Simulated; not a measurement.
**Run report: H₂, geometry relaxation**

The run: geometry relaxation of H₂. Method and program: RKS PBE0-D4/def2-TZVP.

Figures and captions count atoms from 1; the log counts them from 0 in places.

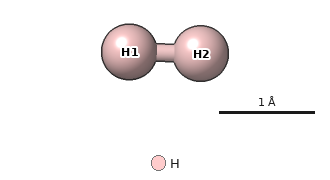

**Figure 1.** The input geometry (ball-and-stick view, seen at a tilt; atoms are numbered from 1 in the order of the input).

The input
```yaml
crystal:
  periodic: [false, false, false]
  atoms:
    - {symbol: H, position_ang: [0.876366, 0.893947, -1.370228]}
    - {symbol: H, position_ang: [0.430195, 0.707864, -1.947844]}
basis:
  gaussian: {orbitals: def2-TZVP}
hamiltonian: {xc: pbe0, dispersion: d4}
relax: {f_tol: 0.005, max_steps: 200}
```

Hardware: 4 threads of Arm Neoverse V2, 23 GiB of memory available, shared host.

Launch command:
```bash
dft run in.yaml --threads 4 --pin off --events-out ev --progress --plain --max-ram 9574MiB
```

What the program printed
```
Functional definition: PBE0
  name "PBE0"
  cite "Adamo & Barone, J. Chem. Phys. 110, 6158 (1999) doi:10.1063/1.478522"
  cite "Perdew, Burke & Ernzerhof, Phys. Rev. Lett. 77, 3865 (1996) doi:10.1103/PhysRevLett.77.3865"
  parent pbe
  parameter a = 0.25
  parameter kappa = 0.804
  parameter beta = 0.06672455060314922
  exchange = (1 - a)*pbe_x(kappa = kappa, mu = beta*pi^2/3) + a*exact_x
  correlation = pbe_c(beta = beta)
88 factors; their error is unknown
mean field evaluation 1: about -31.7054 eV, gradient 5.0e0 eV
mean field evaluation 2: about -31.7879 eV, gradient 7.2e-1 eV
mean field evaluation 4: about -31.7877 eV, gradient 5.8e-2 eV
mean field evaluation 8: about -31.7878 eV, gradient 1.7e-5 eV
mean field -31.78775328 eV, -1.1681783866 hartree, gradient 1.7e-5 eV, S^2 0.000000; 0 other end points of the search recorded, 0 dependent functions left out
the calculation of the forces begins
reference -31.78776919 eV, -1.1681789713 hartree; 1, 1 occupied and 11, 11 virtual orbitals, 88 factors
relax step   1: F+E_penalty+E_count = -31.78936252 eV  Δ(F+E_penalty+E_count) = +0.000e0 eV  max|allowed force component| = 1.923e-1 eV/Å  Δτ_max = 0.0000 Å  (15 SCF iters, accepted)
these checks for a lower state are left out or cut short: starts, cluster_reference, orbital_swaps, neighbouring_geometries, increment
88 factors; their error is unknown
mean field evaluation 16: about -31.7887 eV, gradient 8.2e-6 eV
mean field -31.78865262 eV, -1.1682114365 hartree, gradient 8.2e-6 eV, S^2 0.000000; 0 other end points of the search recorded, 0 dependent functions left out
the calculation of the forces begins
reference -31.78866848 eV, -1.1682120195 hartree; 1, 1 occupied and 11, 11 virtual orbitals, 88 factors
relax step   2: F+E_penalty+E_count = -31.79025918 eV  Δ(F+E_penalty+E_count) = -8.967e-4 eV  max|allowed force component| = 2.229e-3 eV/Å  Δτ_max = 0.0035 Å  (18 SCF iters, accepted)
88 factors; their error is unknown
mean field -31.78865262 eV, -1.1682114365 hartree, gradient 8.1e-6 eV, S^2 0.000000; 1 other end points of the search recorded, 0 dependent functions left out
the calculation of the forces begins
reference -31.78866848 eV, -1.1682120195 hartree; 1, 1 occupied and 11, 11 virtual orbitals, 88 factors
Total energy: -31.79027504 eV, -1.1682710597 hartree
Atom 0 at     0.874287     0.893080    -1.372920 Å, force    -0.001722    -0.000718    -0.002229 eV/Å
Atom 1 at     0.432274     0.708731    -1.945152 Å, force     0.001722     0.000718     0.002229 eV/Å
Dipole moment:     0.000000     0.000000     0.000000 e Å
```

Trajectory as extended XYZ (Å, eV, eV/Å), 2 frames, from step=1 to step=2
```
2
Properties=species:S:1:pos:R:3:forces:R:3 step=1 energy=-31.78936
H     0.8764    0.8939   -1.3702   -0.1485  -0.0619  -0.1923
H     0.4302    0.7079   -1.9478    0.1485   0.0619   0.1923
2
Properties=species:S:1:pos:R:3:forces:R:3 step=2 energy=-31.79026
H     0.8743    0.8931   -1.3729   -0.0017  -0.0007  -0.0022
H     0.4323    0.7087   -1.9452    0.0017   0.0007   0.0022
```

Summary

```csv
quantity,value
outcome,converged
total energy,−31.7903 eV
mean-field energy,−31.7887 eV
dispersion energy,−0.0016 eV
SCF solution under orbital rotations,stable
largest force (length of the vector) at the end,0.003 eV/Å
dipole moment,0.00 D
peak memory,0.45 GiB
```

Timing: the PBE0-D4/def2-TZVP relaxation behind this (2 atoms in its input) took 0.1 s of wall time on 4 threads of Arm Neoverse V2. The machine was shared, and the program was a development build.
